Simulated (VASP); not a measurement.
# Spin-resolved density of states of MgV₂O₄

MgV₂O₄, cubic, space group Fd3̄m (No. 227), a = 8.451 Å. Calculated in VASP with the PBEsol+U functional (7 × 7 × 7 k-points). An effective U acts on V d (4 eV). Moments: V 1.9 μB, all in one direction. Other orders can lie lower. The curves are smoothed (Gaussian, σ = 0.1 eV). Projections count the spheres around the atoms.

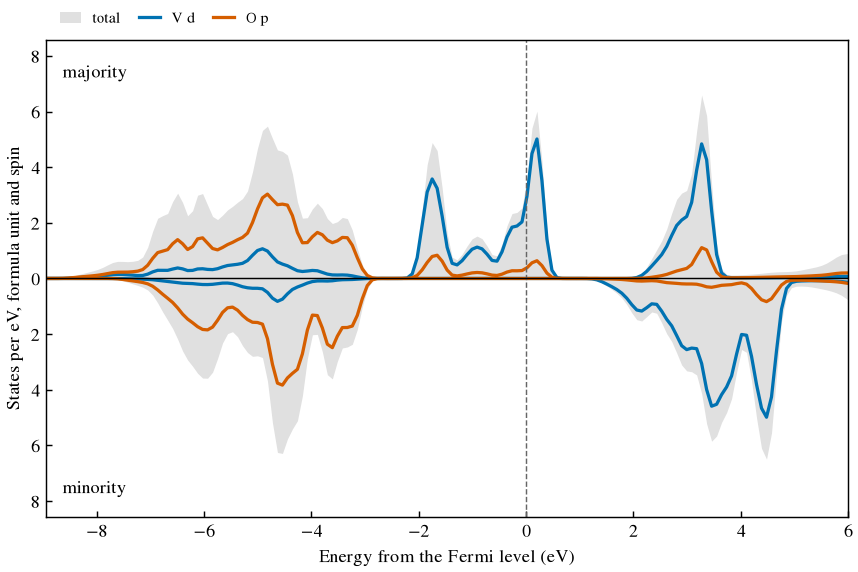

Filled majority states outnumber filled minority ones by 4.00 per formula unit: that is the net spin moment in μB. Only majority states cross the Fermi level; the other spin has a gap of about 4.4 eV there, so the calculation gives a half-metal. Averaged over filled and empty states, the V d states of the two spins are centred at −0.3 and 2.7 eV, an exchange splitting of 3.0 eV, to which U adds. Counted by oxidation states the compound could be an insulator: the functional, the spins all set parallel and the symmetry of the cell can each close such a gap in a calculation.

Cost of the run (VASP, SCF and DOS, PBEsol+U, spin-polarised, MgV2O4, 14 atoms, k-mesh 7×7×7, cutoff 520 eV): 96 s of wall time on 8 MPI ranks of AMD EPYC 9R45 (Zen 5), shared host.
